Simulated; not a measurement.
# Molecular dynamics, with input and output: C2H8O2Si (part 1 of 2)

C2H8O2Si, computed with RKS BLYP/6-31G*.

The geometry comes from this level: PBE0-D4/def2-TZVP. Figures and captions count atoms from 1; the log counts them from 0 in places.

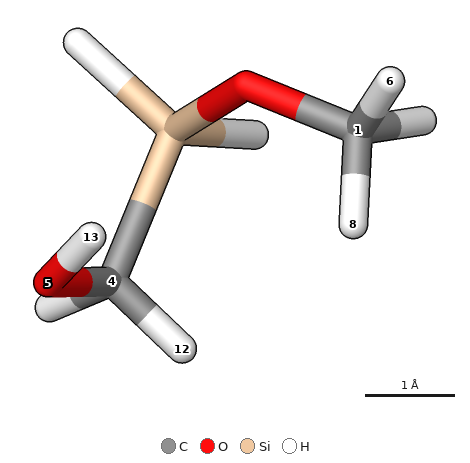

Figure 1. The input geometry (stick view, seen at a tilt; atoms are numbered from 1 in the order of the input). Bond lengths as drawn: C–H 1.09 to 1.10 Å, C–O 1.41 to 1.42 Å, C–Si 1.88 Å, H–O 0.96 Å, H–Si 1.48 to 1.49 Å and O–Si 1.65 Å.

### Key numbers

- outcome: finished
- mean temperature over the second half: 384 K
- trajectory: 30 steps, 60 fs
- ensemble: nve
- temperature in the input: 700 K
- time step: 2 fs
- potential energy (last step): −14172.5306 eV
- SCF solution under orbital rotations (last step): stable
- largest force (length of the vector) (last step): 3.145 eV/Å
- dipole moment (last step): 2.58 D
- hardware: 4 threads of Arm Neoverse V2, 23 GiB of memory available, shared host
- wall time: 28 s (CPU time 1.7 min)
- peak memory: 0.14 GiB

So short a trajectory is not equilibrated.

### The input
```yaml
crystal:
  periodic: [false, false, false]
  atoms:
    - {symbol: C, position_ang: [-1.441200, 0.511805, 1.206229]}
    - {symbol: O, position_ang: [-0.048608, 0.691488, 1.082559]}
    - {symbol: Si, position_ang: [0.946219, -0.466857, 0.455046]}
    - {symbol: C, position_ang: [0.698441, -0.499539, -1.410258]}
    - {symbol: O, position_ang: [0.813905, 0.804167, -1.967524]}
    - {symbol: H, position_ang: [-1.853500, 1.377365, 1.727473]}
    - {symbol: H, position_ang: [-1.679305, -0.388280, 1.784460]}
    - {symbol: H, position_ang: [-1.930352, 0.433143, 0.227905]}
    - {symbol: H, position_ang: [0.629880, -1.801861, 1.043138]}
    - {symbol: H, position_ang: [2.321107, -0.039820, 0.804018]}
    - {symbol: H, position_ang: [1.466780, -1.120403, -1.881906]}
    - {symbol: H, position_ang: [-0.267304, -0.959340, -1.671016]}
    - {symbol: H, position_ang: [0.364538, 1.423529, -1.385123]}
basis:
  gaussian: {orbitals: "6-31G*"}
hamiltonian: {xc: {name: BLYP}}
md: {timestep: 2 fs, n_steps: 30, ensemble: nve, temperature: 700, initial_velocities: maxwell_boltzmann, seed: 699}
```

Command:
```bash
dft run in.yaml --threads 4 --pin off --events-out ev --progress --plain --max-ram 10444MiB
```

### The program's output
```
Functional definition: BLYP
  name "BLYP"
  cite "Becke, Phys. Rev. A 38, 3098 (1988) doi:10.1103/PhysRevA.38.3098"
  cite "Lee, Yang & Parr, Phys. Rev. B 37, 785 (1988) doi:10.1103/PhysRevB.37.785"
  parameter beta = 0.0042
  parameter a = 0.04918
  parameter b = 0.132
  parameter c = 0.2533
  parameter d = 0.349
  exchange = b88_x(beta = beta)
  correlation = lyp_c(a = a, b = b, c = c, d = d)
1170 factors; their error is unknown
mean field evaluation 1: about -14162.0325 eV, gradient 7.4e1 eV
mean field evaluation 2: about -14129.1180 eV, gradient 1.5e2 eV
mean field evaluation 4: about -14173.0450 eV, gradient 1.0e1 eV
mean field evaluation 8: about -14173.2545 eV, gradient 2.2e-1 eV
mean field evaluation 16: about -14173.1696 eV, gradient 2.2e-4 eV
mean field -14173.16962463 eV, -520.8543767857 hartree, gradient 4.4e-5 eV, S^2 0.000000; 0 other end points of the search recorded, 0 dependent functions left out
the calculation of the forces begins
reference -14173.16992949 eV, -520.8543879893 hartree; 25, 25 occupied and 70, 70 virtual orbitals, 1170 factors
md step     0: t =     0.00 fs  T =   700.0 K  F+E_penalty+E_count = -14173.16962463 eV  E_kin = 0.995302 eV  conserved = -14172.17432264 eV  (27 SCF iters)
these checks for a lower state are left out or cut short: starts, cluster_reference, orbital_swaps, neighbouring_geometries, increment
1170 factors; their error is unknown
mean field -14172.80334608 eV, -520.8409162973 hartree, gradient 1.4e-5 eV, S^2 0.000000; 0 other end points of the search recorded, 0 dependent functions left out
the calculation of the forces begins
reference -14172.80365056 eV, -520.8409274866 hartree; 25, 25 occupied and 70, 70 virtual orbitals, 1170 factors
md step     1: t =     2.00 fs  T =   519.6 K  F+E_penalty+E_count = -14172.80334608 eV  E_kin = 0.738855 eV  conserved = -14172.06449130 eV  (30 SCF iters)
[... from here on the SCF iterations and repeated set-up lines of each step are left out, up to the last step ...]
md step     2: t =     4.00 fs  T =   394.2 K  F+E_penalty+E_count = -14172.65867949 eV  E_kin = 0.560461 eV  conserved = -14172.09821808 eV  (30 SCF iters)
md step     3: t =     6.00 fs  T =   351.5 K  F+E_penalty+E_count = -14172.59930413 eV  E_kin = 0.499794 eV  conserved = -14172.09950994 eV  (29 SCF iters)
md step     4: t =     8.00 fs  T =   279.3 K  F+E_penalty+E_count = -14172.47334465 eV  E_kin = 0.397067 eV  conserved = -14172.07627769 eV  (30 SCF iters)
md step     5: t =    10.00 fs  T =   423.4 K  F+E_penalty+E_count = -14172.74011528 eV  E_kin = 0.601988 eV  conserved = -14172.13812713 eV  (29 SCF iters)
md step     6: t =    12.00 fs  T =   441.8 K  F+E_penalty+E_count = -14172.73525432 eV  E_kin = 0.628189 eV  conserved = -14172.10706547 eV  (29 SCF iters)
md step     7: t =    14.00 fs  T =   332.2 K  F+E_penalty+E_count = -14172.56443218 eV  E_kin = 0.472396 eV  conserved = -14172.09203655 eV  (31 SCF iters)
md step     8: t =    16.00 fs  T =   335.5 K  F+E_penalty+E_count = -14172.57400913 eV  E_kin = 0.477015 eV  conserved = -14172.09699433 eV  (31 SCF iters)
md step     9: t =    18.00 fs  T =   340.4 K  F+E_penalty+E_count = -14172.59877416 eV  E_kin = 0.483969 eV  conserved = -14172.11480487 eV  (30 SCF iters)
md step    10: t =    20.00 fs  T =   379.3 K  F+E_penalty+E_count = -14172.58478193 eV  E_kin = 0.539292 eV  conserved = -14172.04548994 eV  (28 SCF iters)
md step    11: t =    22.00 fs  T =   542.6 K  F+E_penalty+E_count = -14172.91999308 eV  E_kin = 0.771494 eV  conserved = -14172.14849868 eV  (30 SCF iters)
md step    12: t =    24.00 fs  T =   437.7 K  F+E_penalty+E_count = -14172.70067970 eV  E_kin = 0.622386 eV  conserved = -14172.07829385 eV  (30 SCF iters)
md step    13: t =    26.00 fs  T =   377.3 K  F+E_penalty+E_count = -14172.62729165 eV  E_kin = 0.536500 eV  conserved = -14172.09079180 eV  (31 SCF iters)
md step    14: t =    28.00 fs  T =   374.4 K  F+E_penalty+E_count = -14172.63278100 eV  E_kin = 0.532311 eV  conserved = -14172.10047013 eV  (30 SCF iters)
md step    15: t =    30.00 fs  T =   312.8 K  F+E_penalty+E_count = -14172.52809719 eV  E_kin = 0.444730 eV  conserved = -14172.08336716 eV  (30 SCF iters)
md step    16: t =    32.00 fs  T =   400.3 K  F+E_penalty+E_count = -14172.71890891 eV  E_kin = 0.569112 eV  conserved = -14172.14979702 eV  (30 SCF iters)
md step    17: t =    34.00 fs  T =   393.9 K  F+E_penalty+E_count = -14172.66580016 eV  E_kin = 0.560070 eV  conserved = -14172.10573040 eV  (30 SCF iters)
md step    18: t =    36.00 fs  T =   311.0 K  F+E_penalty+E_count = -14172.54888043 eV  E_kin = 0.442179 eV  conserved = -14172.10670120 eV  (28 SCF iters)
md step    19: t =    38.00 fs  T =   309.4 K  F+E_penalty+E_count = -14172.53933260 eV  E_kin = 0.439932 eV  conserved = -14172.09940089 eV  (29 SCF iters)
md step    20: t =    40.00 fs  T =   307.2 K  F+E_penalty+E_count = -14172.56385999 eV  E_kin = 0.436804 eV  conserved = -14172.12705647 eV  (29 SCF iters)
md step    21: t =    42.00 fs  T =   369.6 K  F+E_penalty+E_count = -14172.61038157 eV  E_kin = 0.525570 eV  conserved = -14172.08481162 eV  (31 SCF iters)
md step    22: t =    44.00 fs  T =   493.2 K  F+E_penalty+E_count = -14172.81155968 eV  E_kin = 0.701298 eV  conserved = -14172.11026143 eV  (30 SCF iters)
md step    23: t =    46.00 fs  T =   426.9 K  F+E_penalty+E_count = -14172.68941731 eV  E_kin = 0.606929 eV  conserved = -14172.08248876 eV  (30 SCF iters)
md step    24: t =    48.00 fs  T =   413.8 K  F+E_penalty+E_count = -14172.67078179 eV  E_kin = 0.588360 eV  conserved = -14172.08242205 eV  (30 SCF iters)
md step    25: t =    50.00 fs  T =   412.3 K  F+E_penalty+E_count = -14172.69672585 eV  E_kin = 0.586216 eV  conserved = -14172.11051030 eV  (29 SCF iters)
md step    26: t =    52.00 fs  T =   374.1 K  F+E_penalty+E_count = -14172.56344026 eV  E_kin = 0.531897 eV  conserved = -14172.03154302 eV  (31 SCF iters)
md step    27: t =    54.00 fs  T =   505.8 K  F+E_penalty+E_count = -14172.84848729 eV  E_kin = 0.719206 eV  conserved = -14172.12928097 eV  (30 SCF iters)
md step    28: t =    56.00 fs  T =   433.5 K  F+E_penalty+E_count = -14172.69407575 eV  E_kin = 0.616419 eV  conserved = -14172.07765717 eV  (30 SCF iters)
md step    29: t =    58.00 fs  T =   366.3 K  F+E_penalty+E_count = -14172.61396181 eV  E_kin = 0.520857 eV  conserved = -14172.09310433 eV  (31 SCF iters)
these checks for a lower state are left out or cut short: starts, cluster_reference, orbital_swaps, neighbouring_geometries, increment
1170 factors; their error is unknown
mean field -14172.53028893 eV, -520.8308816321 hartree, gradient 1.5e-5 eV, S^2 0.000000; 0 other end points of the search recorded, 0 dependent functions left out
the calculation of the forces begins
reference -14172.53060395 eV, -520.8308932090 hartree; 25, 25 occupied and 70, 70 virtual orbitals, 1170 factors
1170 factors; their error is unknown
mean field evaluation 256: about -14172.6108 eV, gradient 1.5e0 eV
mean field -14172.53028893 eV, -520.8308816321 hartree, gradient 1.6e-5 eV, S^2 0.000000; 1 other end points of the search recorded, 0 dependent functions left out
the calculation of the forces begins
reference -14172.53060395 eV, -520.8308932090 hartree; 25, 25 occupied and 70, 70 virtual orbitals, 1170 factors
md step    30: t =    60.00 fs  T =   311.2 K  F+E_penalty+E_count = -14172.53028893 eV  E_kin = 0.442461 eV  conserved = -14172.08782804 eV  (29 SCF iters)
```

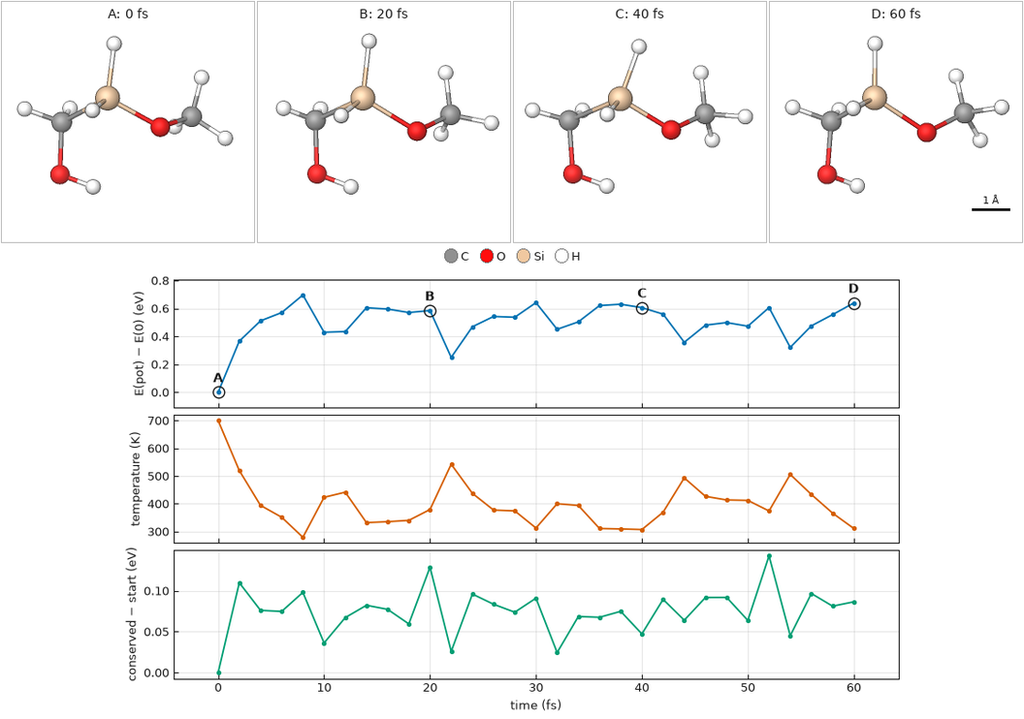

Figure 2. Frames of the molecular dynamics (ball-and-stick, seen at a tilt) above the curves, on which the letters mark them. The trajectory kept here has 31 frames over 60 fs. The temperature starts at 700 K, ranges from 279 to 700 K and averages 384 K over the second half. The potential energy ends 0.639 eV above its first value. The conserved quantity stays within 0.14 eV. After an unweighted best fit of the last frame on the first, the root-mean-square displacement is 0.45 Å, and H8 has moved furthest (1.02 Å).

```
Total energy: -14172.53060395 eV, -520.8308932090 hartree
Atom 0 at    -1.471599     0.482687     1.353606 Å, force    -1.026698    -0.231870     2.482739 eV/Å
Atom 1 at    -0.137195     0.790603     0.902466 Å, force    -0.067223    -1.089684     0.325310 eV/Å
Atom 2 at     0.954829    -0.482379     0.440559 Å, force    -0.493147     1.023132     0.646239 eV/Å
Atom 3 at     0.716266    -0.515589    -1.351510 Å, force    -0.262879    -1.235626    -2.880336 eV/Å
Atom 4 at     0.914244     0.793577    -1.944036 Å, force     0.679069    -0.291764    -0.298136 eV/Å
Atom 5 at    -1.620161     0.782796     2.478662 Å, force     0.804126    -0.921964    -1.139006 eV/Å
Atom 6 at    -1.832709    -0.621112     1.253704 Å, force     0.665383     1.517500    -0.098971 eV/Å
Atom 7 at    -2.252270     1.174907     0.986918 Å, force     0.356048    -0.170033    -1.154766 eV/Å
Atom 8 at     0.748633    -1.863939     0.919212 Å, force    -0.401435    -0.295157     0.627381 eV/Å
Atom 9 at     2.379677    -0.161426     0.663845 Å, force     0.131585     0.409671     0.411337 eV/Å
Atom 10 at     1.536296    -1.162558    -1.818450 Å, force    -0.899165     0.361355     0.294710 eV/Å
Atom 11 at    -0.306817    -0.934685    -1.707831 Å, force     1.203074     0.155264     0.457423 eV/Å
Atom 12 at     0.122601     1.275975    -1.693937 Å, force    -0.688738     0.769176     0.326073 eV/Å
Dipole moment:    -0.428076    -0.261202     0.193906 e Å
```

### Trajectory as extended XYZ (Å, eV, eV/Å), 16 of the 31 frames kept, from step=0 to step=30
```
13
Properties=species:S:1:pos:R:3:forces:R:3 step=0 time_fs=0.0 energy=-14173.16963 temperature=700.0
C    -1.4412    0.5118    1.2062   -0.4454  -0.0505   0.0486
O    -0.0486    0.6915    1.0826    0.2973   0.8572   0.3150
Si    0.9462   -0.4669    0.4550    0.5508  -0.5942  -0.0275
C     0.6984   -0.4995   -1.4103   -0.0746  -0.3751   0.1402
O     0.8139    0.8042   -1.9675    0.6514   0.2697  -1.0046
H    -1.8535    1.3774    1.7275   -0.1723   0.2840   0.1778
H    -1.6793   -0.3883    1.7845   -0.1376  -0.2952   0.1978
H    -1.9304    0.4331    0.2279   -0.2191  -0.0226  -0.3059
H     0.6299   -1.8019    1.0431   -0.0088  -0.2395   0.1298
H     2.3211   -0.0398    0.8040    0.1833   0.0461   0.0523
H     1.4668   -1.1204   -1.8819    0.2240  -0.1929  -0.1960
H    -0.2673   -0.9593   -1.6710   -0.3454  -0.2347  -0.1124
H     0.3645    1.4235   -1.3851   -0.5035   0.5478   0.5850
13
Properties=species:S:1:pos:R:3:forces:R:3 step=2 time_fs=4.0 energy=-14172.65868 temperature=394.2
C    -1.4641    0.4991    1.2117    0.5768   0.4435   0.1074
O    -0.0593    0.7369    1.0859    1.2865  -0.8710  -0.5716
Si    0.9506   -0.4802    0.4214   -0.2072   0.0622   2.6378
C     0.6798   -0.4923   -1.3597    1.4969  -2.7889  -3.8345
O     0.8293    0.8026   -1.9638   -0.8042   0.8352   1.1823
H    -1.6988    1.3340    1.8781   -1.3129   0.2076  -0.3638
H    -1.7028   -0.4215    1.7375    0.0101  -0.6668   0.3679
H    -1.9277    0.4270    0.2091   -0.4402   0.5702   0.2580
H     0.6528   -1.8292    1.1187    0.1420   0.4789  -0.4330
H     2.3100    0.0064    0.7649    0.1712  -0.0635  -0.0427
H     1.5636   -1.1739   -1.8829   -1.6295   1.2783   1.2238
H    -0.2275   -1.0654   -1.7427    0.2950   0.6177   0.4206
H     0.3810    1.3897   -1.2769    0.4154  -0.1033  -0.9522
13
Properties=species:S:1:pos:R:3:forces:R:3 step=4 time_fs=8.0 energy=-14172.47335 temperature=279.3
C    -1.4792    0.4906    1.2182    0.1809   0.0349   2.1441
O    -0.0588    0.7744    1.0843    0.6273  -1.6331  -0.7757
Si    0.9540   -0.4929    0.4016   -0.3490   1.4041   3.5197
C     0.6783   -0.5167   -1.3538   -1.5061   0.8152  -1.8821
O     0.8388    0.8073   -1.9515   -0.0709  -0.6388   0.0598
H    -1.7383    1.3336    1.9802   -0.6823  -1.2847  -1.4677
H    -1.7256   -0.5466    1.7448    0.5512   1.6187  -0.8668
H    -1.9874    0.4987    0.2258   -0.1320   0.3493   0.5157
H     0.6949   -1.7948    1.1355    0.0397   0.0939  -0.2691
H     2.3225    0.0420    0.7191   -0.0936  -0.2379  -0.1342
H     1.4579   -1.0659   -1.7287    2.6667  -1.7437  -1.2396
H    -0.1650   -1.0916   -1.7602   -0.7827   0.2284   0.0946
H     0.4361    1.3664   -1.2760   -0.4493   0.9938   0.3013
```
